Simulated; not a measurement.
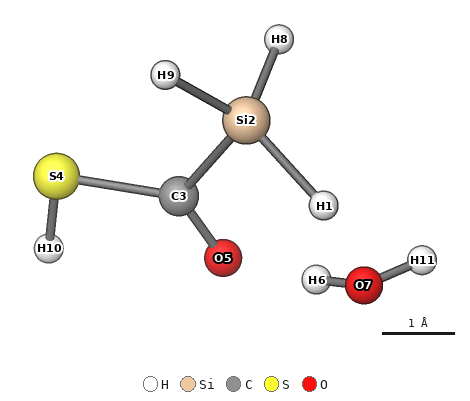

The input geometry (ball-and-stick view, seen at a tilt; atoms are numbered from 1 in the order of the input).

**Run report: CH6O2SSi, geometry relaxation**

The run: geometry relaxation of CH6O2SSi. Method and program: RKS PBE0-D4/def2-TZVP.

The geometry is a transition state displaced along its imaginary mode. The reaction was set up to form O5–H6 and H1–O7 and to break H1–Si2 and H6–O7 (atoms counted from 1 in the order of the input); sticks are drawn by distance alone. Figures and captions count atoms from 1; the log counts them from 0 in places.

## The input
```yaml
crystal:
  periodic: [false, false, false]
  atoms:
    - {symbol: H, position_ang: [1.459081, 0.152154, 0.688997]}
    - {symbol: Si, position_ang: [0.803109, 1.059679, -0.460413]}
    - {symbol: C, position_ang: [-0.899340, 0.110436, -0.212201]}
    - {symbol: S, position_ang: [-2.410379, 0.873368, -0.662960]}
    - {symbol: O, position_ang: [-0.882134, -0.998750, 0.281136]}
    - {symbol: H, position_ang: [0.463545, -1.246274, 0.933338]}
    - {symbol: O, position_ang: [1.275596, -1.169794, 1.311896]}
    - {symbol: H, position_ang: [1.098934, 0.584442, -1.856968]}
    - {symbol: H, position_ang: [0.378080, 2.498174, -0.679891]}
    - {symbol: H, position_ang: [-3.181648, -0.135393, -0.206170]}
    - {symbol: H, position_ang: [1.895355, -1.728142, 0.863237]}
basis:
  gaussian: {orbitals: def2-TZVP}
hamiltonian: {xc: pbe0, dispersion: d4}
relax: {f_tol: 0.005, max_steps: 200}
```

Launch command:
```bash
dft run in.yaml --threads 8 --pin off --events-out ev --progress --plain --max-ram 19148MiB
```

## What the program printed
```
Functional definition: PBE0
  name "PBE0"
  cite "Adamo & Barone, J. Chem. Phys. 110, 6158 (1999) doi:10.1063/1.478522"
  cite "Perdew, Burke & Ernzerhof, Phys. Rev. Lett. 77, 3865 (1996) doi:10.1103/PhysRevLett.77.3865"
  parent pbe
  parameter a = 0.25
  parameter kappa = 0.804
  parameter beta = 0.06672455060314922
  exchange = (1 - a)*pbe_x(kappa = kappa, mu = beta*pi^2/3) + a*exact_x
  correlation = pbe_c(beta = beta)
1285 factors; their error is unknown
mean field evaluation 1: about -23921.8511 eV, gradient 6.8e1 eV
mean field evaluation 2: about -23895.1789 eV, gradient 1.3e2 eV
mean field evaluation 4: about -23929.7261 eV, gradient 1.3e1 eV
mean field evaluation 8: about -23930.0194 eV, gradient 2.1e-1 eV
mean field evaluation 16: about -23930.0860 eV, gradient 2.1e-4 eV
mean field -23930.08598933 eV, -879.4144397128 hartree, gradient 3.7e-5 eV, S^2 0.000000; 0 other end points of the search recorded, 0 dependent functions left out
the calculation of the forces begins
reference -23930.08601943 eV, -879.4144408192 hartree; 29, 29 occupied and 174, 174 virtual orbitals, 1285 factors
relax step   1: F+E_penalty+E_count = -23930.29743637 eV  Δ(F+E_penalty+E_count) = +0.000e0 eV  max|allowed force component| = 5.187e0 eV/Å  Δτ_max = 0.0000 Å  (29 SCF iters, accepted)
these checks for a lower state are left out or cut short: starts, cluster_reference, orbital_swaps, neighbouring_geometries, increment
1285 factors; their error is unknown
mean field -23930.74453008 eV, -879.4386406390 hartree, gradient 1.1e-5 eV, S^2 0.000000; 0 other end points of the search recorded, 0 dependent functions left out
[... from here on the field's lines of each further geometry are left out, up to the last ...]
relax step   2: F+E_penalty+E_count = -23930.95176911 eV  Δ(F+E_penalty+E_count) = -6.543e-1 eV  max|allowed force component| = 1.582e0 eV/Å  Δτ_max = 0.1310 Å  (33 SCF iters, accepted)
relax step   3: F+E_penalty+E_count = -23931.34723458 eV  Δ(F+E_penalty+E_count) = -3.955e-1 eV  max|allowed force component| = 9.138e-1 eV/Å  Δτ_max = 0.2000 Å  (33 SCF iters, accepted)
relax step   4: F+E_penalty+E_count = -23931.56600991 eV  Δ(F+E_penalty+E_count) = -2.188e-1 eV  max|allowed force component| = 5.038e-1 eV/Å  Δτ_max = 0.2000 Å  (33 SCF iters, accepted)
relax step   5: F+E_penalty+E_count = -23931.66672853 eV  Δ(F+E_penalty+E_count) = -1.007e-1 eV  max|allowed force component| = 5.251e-1 eV/Å  Δτ_max = 0.1998 Å  (33 SCF iters, accepted)
relax step   6: F+E_penalty+E_count = -23931.71474065 eV  Δ(F+E_penalty+E_count) = -4.801e-2 eV  max|allowed force component| = 1.301e-1 eV/Å  Δτ_max = 0.1999 Å  (32 SCF iters, accepted)
relax step   7: F+E_penalty+E_count = -23931.72765355 eV  Δ(F+E_penalty+E_count) = -1.291e-2 eV  max|allowed force component| = 1.704e-1 eV/Å  Δτ_max = 0.1999 Å  (33 SCF iters, accepted)
relax step   8: F+E_penalty+E_count = -23931.72841200 eV  Δ(F+E_penalty+E_count) = -7.584e-4 eV  max|allowed force component| = 4.698e-1 eV/Å  Δτ_max = 0.0905 Å  (32 SCF iters, accepted)
relax step   9: F+E_penalty+E_count = -23931.74563301 eV  Δ(F+E_penalty+E_count) = -1.722e-2 eV  max|allowed force component| = 1.216e-1 eV/Å  Δτ_max = 0.1584 Å  (32 SCF iters, accepted)
relax step  10: F+E_penalty+E_count = -23931.75373075 eV  Δ(F+E_penalty+E_count) = -8.098e-3 eV  max|allowed force component| = 2.945e-1 eV/Å  Δτ_max = 0.1951 Å  (32 SCF iters, accepted)
relax step  11: F+E_penalty+E_count = -23931.75837043 eV  Δ(F+E_penalty+E_count) = -4.640e-3 eV  max|allowed force component| = 4.026e-1 eV/Å  Δτ_max = 0.1585 Å  (33 SCF iters, accepted)
relax step  12: F+E_penalty+E_count = -23931.75798620 eV  Δ(F+E_penalty+E_count) = +3.842e-4 eV  max|allowed force component| = 8.556e-1 eV/Å  Δτ_max = 0.1440 Å  (33 SCF iters, rejected (line search))
relax step  13: F+E_penalty+E_count = -23931.76719449 eV  Δ(F+E_penalty+E_count) = -8.824e-3 eV  max|allowed force component| = 1.827e-1 eV/Å  Δτ_max = 0.0720 Å  (33 SCF iters, accepted)
relax step  14: F+E_penalty+E_count = -23931.77234091 eV  Δ(F+E_penalty+E_count) = -5.146e-3 eV  max|allowed force component| = 5.618e-2 eV/Å  Δτ_max = 0.1000 Å  (32 SCF iters, accepted)
relax step  15: F+E_penalty+E_count = -23931.77355599 eV  Δ(F+E_penalty+E_count) = -1.215e-3 eV  max|allowed force component| = 9.463e-2 eV/Å  Δτ_max = 0.0432 Å  (34 SCF iters, accepted)
relax step  16: F+E_penalty+E_count = -23931.75894004 eV  Δ(F+E_penalty+E_count) = +1.462e-2 eV  max|allowed force component| = 9.739e-1 eV/Å  Δτ_max = 0.1972 Å  (33 SCF iters, rejected (line search))
relax step  17: F+E_penalty+E_count = -23931.77709093 eV  Δ(F+E_penalty+E_count) = -3.535e-3 eV  max|allowed force component| = 4.197e-2 eV/Å  Δτ_max = 0.0986 Å  (32 SCF iters, accepted)
relax step  18: F+E_penalty+E_count = -23931.77747889 eV  Δ(F+E_penalty+E_count) = -3.880e-4 eV  max|allowed force component| = 2.777e-1 eV/Å  Δτ_max = 0.0975 Å  (31 SCF iters, accepted)
relax step  19: F+E_penalty+E_count = -23931.77914542 eV  Δ(F+E_penalty+E_count) = -1.667e-3 eV  max|allowed force component| = 4.120e-2 eV/Å  Δτ_max = 0.0369 Å  (33 SCF iters, accepted)
relax step  20: F+E_penalty+E_count = -23931.77917053 eV  Δ(F+E_penalty+E_count) = -2.511e-5 eV  max|allowed force component| = 2.862e-2 eV/Å  Δτ_max = 0.0301 Å  (33 SCF iters, accepted)
relax step  21: F+E_penalty+E_count = -23931.77939335 eV  Δ(F+E_penalty+E_count) = -2.228e-4 eV  max|allowed force component| = 1.254e-2 eV/Å  Δτ_max = 0.0156 Å  (34 SCF iters, accepted)
relax step  22: F+E_penalty+E_count = -23931.77941855 eV  Δ(F+E_penalty+E_count) = -2.519e-5 eV  max|allowed force component| = 1.976e-2 eV/Å  Δτ_max = 0.0107 Å  (35 SCF iters, accepted)
relax step  23: F+E_penalty+E_count = -23931.77944549 eV  Δ(F+E_penalty+E_count) = -2.694e-5 eV  max|allowed force component| = 5.674e-3 eV/Å  Δτ_max = 0.0033 Å  (35 SCF iters, accepted)
relax step  24: F+E_penalty+E_count = -23931.77945035 eV  Δ(F+E_penalty+E_count) = -4.862e-6 eV  max|allowed force component| = 5.003e-3 eV/Å  Δτ_max = 0.0016 Å  (35 SCF iters, accepted)
the calculation of the forces begins
reference -23931.57178556 eV, -879.4690417174 hartree; 29, 29 occupied and 174, 174 virtual orbitals, 1285 factors
relax step  25: F+E_penalty+E_count = -23931.77945146 eV  Δ(F+E_penalty+E_count) = -1.113e-6 eV  max|allowed force component| = 7.427e-4 eV/Å  Δτ_max = 0.0008 Å  (36 SCF iters, accepted)
1285 factors; their error is unknown
mean field evaluation 192: about -23931.5718 eV, gradient 1.8e-5 eV
```

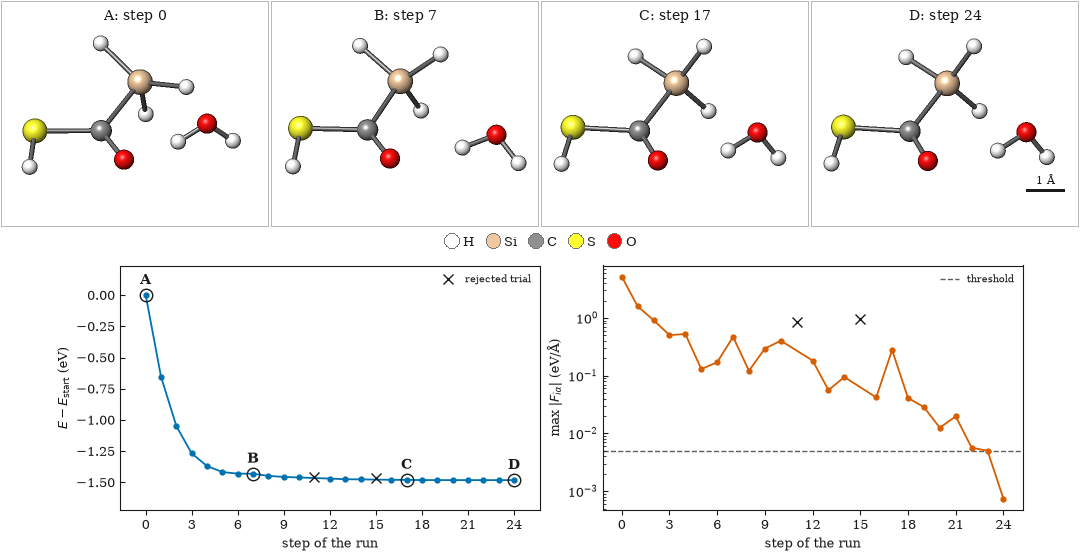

Frames of the relaxation (ball-and-stick view, seen at a tilt) above the curves, on which the letters mark them (the first geometry is step 0 here and step 1 in the log).

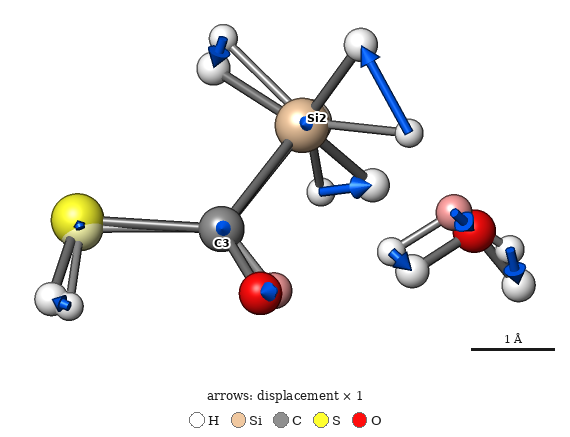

Start (faint) and end (solid) with the displacements as blue arrows, at true length (ball-and-stick view, seen at a tilt). The two geometries are laid on each other by the best rigid fit. The largest move after the best rigid fit is that of H1, 1.23 Å. Largest moves by element: H 1.23 Å, O 0.48 Å, C 0.17 Å, Si 0.17 Å, S 0.11 Å. Among the contacts that change: H1–Si2 1.605 → 1.476 Å, H6–O7 0.899 → 0.971 Å, Si2–H9 1.516 → 1.490 Å, Si2–H8 1.505 → 1.478 Å. Among the angles that change: H1–Si2–H9 139.0° → 109.4°, H1–Si2–C3 89.5° → 110.5°, C3–Si2–H8 97.8° → 110.0°. Over 24 geometry steps the energy falls by 1.482 eV. The largest force component goes from 5.2 to 0.00074 eV/Å. The line search rejected the trial steps at points 11, 15 (counted from 0) and went back. (Atoms are counted from 1 in the order of the input.)

```
mean field -23931.57175390 eV, -879.4690405537 hartree, gradient 1.8e-5 eV, S^2 0.000000; 1 other end points of the search recorded, 0 dependent functions left out
the calculation of the forces begins
reference -23931.57178556 eV, -879.4690417174 hartree; 29, 29 occupied and 174, 174 virtual orbitals, 1285 factors
Total energy: -23931.77948313 eV, -879.4766744622 hartree
Atom 0 at     1.339399     1.378852     0.836618 Å, force     0.000005     0.000049     0.000160 eV/Å
Atom 1 at     0.682540     0.991718    -0.427172 Å, force     0.000743    -0.000032    -0.000239 eV/Å
Atom 2 at    -0.995560     0.077340    -0.069151 Å, force    -0.000593    -0.000148    -0.000134 eV/Å
Atom 3 at    -2.386939     0.978538    -0.706144 Å, force     0.000504    -0.000264     0.000381 eV/Å
Atom 4 at    -1.129745    -0.974607     0.510657 Å, force     0.000159     0.000509    -0.000241 eV/Å
Atom 5 at     0.574534    -1.525049     1.037797 Å, force     0.000227     0.000271     0.000208 eV/Å
Atom 6 at     1.528561    -1.344348     1.041707 Å, force    -0.000411    -0.000352    -0.000108 eV/Å
Atom 7 at     1.518316     0.176366    -1.334090 Å, force    -0.000172     0.000036     0.000134 eV/Å
Atom 8 at     0.246050     2.216454    -1.153920 Å, force    -0.000271    -0.000212     0.000056 eV/Å
Atom 9 at    -3.307301     0.088656    -0.286983 Å, force    -0.000536     0.000055    -0.000162 eV/Å
Atom 10 at     1.930342    -2.064020     0.550682 Å, force     0.000345     0.000086    -0.000055 eV/Å
Dipole moment:    -0.122248    -0.063164    -0.288642 e Å
```

## Trajectory as extended XYZ (Å, eV, eV/Å), 10 of the 25 frames kept, from step=1 to step=25
```
11
Properties=species:S:1:pos:R:3:forces:R:3 step=1 energy=-23930.29744
H     1.4591    0.1522    0.6890    0.2082   1.6096  -0.7242
Si    0.8031    1.0597   -0.4604   -0.8143   0.0144  -0.5648
C    -0.8993    0.1104   -0.2122    0.2668   0.5400  -0.1895
S    -2.4104    0.8734   -0.6630   -0.1522   0.0719  -0.0106
O    -0.8821   -0.9988    0.2811   -1.0866  -0.3577  -0.2514
H     0.4635   -1.2463    0.9333   -4.5262  -0.9448  -2.0210
O     1.2756   -1.1698    1.3119    5.1868  -0.1537   3.5414
H     1.0989    0.5844   -1.8570    0.1909   0.0039   0.1939
H     0.3781    2.4982   -0.6799    0.3732  -0.2871   0.3875
H    -3.1816   -0.1354   -0.2062   -0.0319   0.0455  -0.0798
H     1.8954   -1.7281    0.8632    0.3854  -0.5422  -0.2814
11
Properties=species:S:1:pos:R:3:forces:R:3 step=4 energy=-23931.56601
H     1.6337    0.5572    0.4461   -0.1226   0.4579  -0.2476
Si    0.6656    1.0827   -0.5566    0.0286  -0.1049   0.0203
C    -0.9940    0.1573   -0.1745    0.0067   0.0689   0.1227
S    -2.5027    0.9342   -0.6807   -0.1311  -0.1680  -0.1096
O    -0.9859   -0.9267    0.3622   -0.1986  -0.1626  -0.1184
H     0.5848   -1.4183    1.0643    0.0990   0.0082   0.0999
O     1.4901   -1.3298    1.4102    0.1674  -0.5038   0.0783
H     1.0080    0.6371   -1.9305    0.0266   0.0092  -0.0356
H     0.4267    2.5447   -0.5670   -0.0162   0.0553   0.0383
H    -3.2968   -0.1448   -0.4506    0.2090   0.2648   0.0486
H     1.9708   -2.0935    1.0772   -0.0689   0.0749   0.1030
11
Properties=species:S:1:pos:R:3:forces:R:3 step=6 energy=-23931.71474
H     1.5924    0.9192    0.4824    0.0061   0.0678   0.0146
Si    0.6183    1.1646   -0.5974   -0.0477  -0.0325  -0.0150
C    -0.9887    0.1601   -0.2025    0.0048  -0.0243  -0.0032
S    -2.4921    0.9705   -0.6899    0.0640   0.0699  -0.0153
O    -0.9780   -0.9425    0.2921   -0.0044   0.0402  -0.0206
H     0.6961   -1.5112    1.0586    0.0181  -0.0338   0.0432
O     1.6058   -1.5235    1.3912    0.0366  -0.1301  -0.0546
H     1.0966    0.6445   -1.9018    0.0169   0.0010   0.0068
H     0.2355    2.5920   -0.7313    0.0052   0.0038  -0.0057
H    -3.3022   -0.0501   -0.3624   -0.0399  -0.0698   0.0309
H     1.9164   -2.4237    1.2611   -0.0598   0.1078   0.0189
11
Properties=species:S:1:pos:R:3:forces:R:3 step=9 energy=-23931.74563
H     1.4362    1.2548    0.6723   -0.0140  -0.0071  -0.0163
Si    0.6167    1.1755   -0.5553    0.0271   0.0235   0.0204
C    -0.9892    0.1744   -0.1616   -0.0552  -0.1216   0.0628
S    -2.4837    0.9740   -0.6898    0.0062   0.0151  -0.0033
O    -0.9952   -0.9075    0.3789    0.0014   0.0931  -0.0349
H     0.6990   -1.5522    0.9950    0.0412   0.0144  -0.0036
O     1.6586   -1.5812    1.1276   -0.0570  -0.0269  -0.0075
H     1.3042    0.4703   -1.6597    0.0245  -0.0240   0.0107
H     0.1816    2.5225   -1.0030   -0.0052   0.0028  -0.0097
H    -3.3049   -0.0175   -0.2930    0.0139  -0.0007  -0.0012
H     1.8770   -2.5133    1.1886    0.0172   0.0315  -0.0175
11
Properties=species:S:1:pos:R:3:forces:R:3 step=12 energy=-23931.75799 accepted=F
H     1.3434    1.3524    0.7954   -0.0494  -0.0055  -0.1163
Si    0.6449    1.0905   -0.4869    0.1068   0.0153   0.0476
C    -1.0042    0.1489   -0.1020   -0.0415  -0.1469   0.0593
S    -2.4544    0.9675   -0.7246    0.0642  -0.0200   0.0189
O    -1.0688   -0.9003    0.4980   -0.0279   0.1439  -0.0974
H     0.6313   -1.5359    1.0244    0.1034  -0.0072   0.0118
O     1.5980   -1.4671    1.0930    0.2789  -0.8187  -0.3418
H     1.4411    0.2670   -1.4324   -0.0638   0.0646   0.0725
H     0.2376    2.3694   -1.1367    0.0182  -0.0825   0.0259
H    -3.3153    0.0273   -0.2907   -0.0100   0.0013   0.0035
H     1.9465   -2.3199    0.7625   -0.3786   0.8556   0.3160
11
Properties=species:S:1:pos:R:3:forces:R:3 step=14 energy=-23931.77234
H     1.3465    1.3540    0.8016   -0.0126   0.0045  -0.0235
Si    0.6536    1.0670   -0.4719    0.0205  -0.0112   0.0183
C    -1.0018    0.1260   -0.0962   -0.0107  -0.0411   0.0023
S    -2.4350    0.9738   -0.7151    0.0194   0.0108   0.0064
O    -1.0861   -0.9290    0.4878   -0.0064   0.0404  -0.0128
H     0.6216   -1.5274    1.0139    0.0233  -0.0038   0.0024
O     1.5861   -1.4279    1.0457   -0.0007  -0.0369  -0.0023
H     1.4543    0.2530   -1.4127   -0.0075   0.0098   0.0099
H     0.2334    2.3329   -1.1320    0.0000  -0.0224   0.0066
H    -3.3172    0.0506   -0.2869   -0.0006  -0.0062  -0.0006
H     1.9448   -2.2732    0.7658   -0.0245   0.0562  -0.0067
11
Properties=species:S:1:pos:R:3:forces:R:3 step=17 energy=-23931.77709
H     1.3412    1.3615    0.8176   -0.0033   0.0033  -0.0053
Si    0.6674    1.0306   -0.4539    0.0023  -0.0088   0.0125
C    -0.9993    0.1012   -0.0894    0.0183   0.0182   0.0140
S    -2.4133    0.9791   -0.7073   -0.0021   0.0043  -0.0097
O    -1.1081   -0.9524    0.4921   -0.0055  -0.0203   0.0029
H     0.5973   -1.5273    1.0316    0.0071   0.0069  -0.0036
O     1.5570   -1.3849    1.0489    0.0068  -0.0372  -0.0091
H     1.4864    0.2192   -1.3792    0.0021  -0.0046   0.0007
H     0.2399    2.2794   -1.1414   -0.0039  -0.0064  -0.0030
H    -3.3108    0.0689   -0.2829   -0.0080   0.0024  -0.0019
H     1.9426   -2.1753    0.6639   -0.0138   0.0420   0.0024
11
Properties=species:S:1:pos:R:3:forces:R:3 step=20 energy=-23931.77917
H     1.3320    1.3939    0.8358    0.0063  -0.0081   0.0163
Si    0.6808    0.9964   -0.4271   -0.0036  -0.0154  -0.0207
C    -0.9952    0.0785   -0.0689   -0.0163   0.0002   0.0026
S    -2.3877    0.9804   -0.7067    0.0286  -0.0025   0.0051
O    -1.1296   -0.9733    0.5113    0.0137   0.0179  -0.0114
H     0.5787   -1.5265    1.0323   -0.0101   0.0001   0.0116
O     1.5341   -1.3546    1.0408   -0.0077   0.0012  -0.0036
H     1.5238    0.1796   -1.3259   -0.0032   0.0025   0.0018
H     0.2401    2.2143   -1.1611    0.0005   0.0118  -0.0042
H    -3.3067    0.0918   -0.2847   -0.0169  -0.0129   0.0046
H     1.9300   -2.0806    0.5542    0.0086   0.0052  -0.0022
11
Properties=species:S:1:pos:R:3:forces:R:3 step=22 energy=-23931.77942
H     1.3388    1.3772    0.8372   -0.0019   0.0035  -0.0025
Si    0.6816    0.9931   -0.4275    0.0117  -0.0082   0.0034
C    -0.9960    0.0786   -0.0690   -0.0064   0.0051  -0.0082
S    -2.3883    0.9780   -0.7074    0.0049  -0.0010   0.0022
O    -1.1291   -0.9731    0.5113   -0.0025  -0.0036   0.0055
H     0.5770   -1.5238    1.0408    0.0013   0.0032  -0.0018
O     1.5312   -1.3442    1.0393    0.0033  -0.0198  -0.0057
H     1.5169    0.1760   -1.3333   -0.0027   0.0042  -0.0015
H     0.2471    2.2184   -1.1539   -0.0026   0.0027  -0.0005
H    -3.3083    0.0877   -0.2884   -0.0005  -0.0013   0.0006
H     1.9293   -2.0680    0.5508   -0.0048   0.0152   0.0085
11
Properties=species:S:1:pos:R:3:forces:R:3 step=25 energy=-23931.77945
H     1.3394    1.3789    0.8366    0.0000   0.0000   0.0002
Si    0.6825    0.9917   -0.4272    0.0007   0.0000  -0.0002
C    -0.9956    0.0773   -0.0692   -0.0006  -0.0001  -0.0001
S    -2.3869    0.9785   -0.7061    0.0005  -0.0003   0.0004
O    -1.1297   -0.9746    0.5107    0.0002   0.0005  -0.0002
H     0.5745   -1.5250    1.0378    0.0002   0.0003   0.0002
O     1.5286   -1.3443    1.0417   -0.0004  -0.0004  -0.0001
H     1.5183    0.1764   -1.3341   -0.0002   0.0000   0.0001
H     0.2460    2.2165   -1.1539   -0.0003  -0.0002   0.0001
H    -3.3073    0.0887   -0.2870   -0.0005   0.0001  -0.0002
H     1.9303   -2.0640    0.5507    0.0003   0.0001  -0.0001
```

## Key numbers

- outcome: converged
- total energy: −23931.7795 eV
- mean-field energy: −23931.5718 eV
- dispersion energy: −0.2077 eV
- SCF solution under orbital rotations: stable
- largest force (length of the vector) at the end: 0.001 eV/Å
- dipole moment: 1.54 D
- hardware: 8 threads of AMD EPYC, 31 GiB of memory available, shared host
- wall time: 20 s (CPU time 2.1 min)
- peak memory: 0.6 GiB
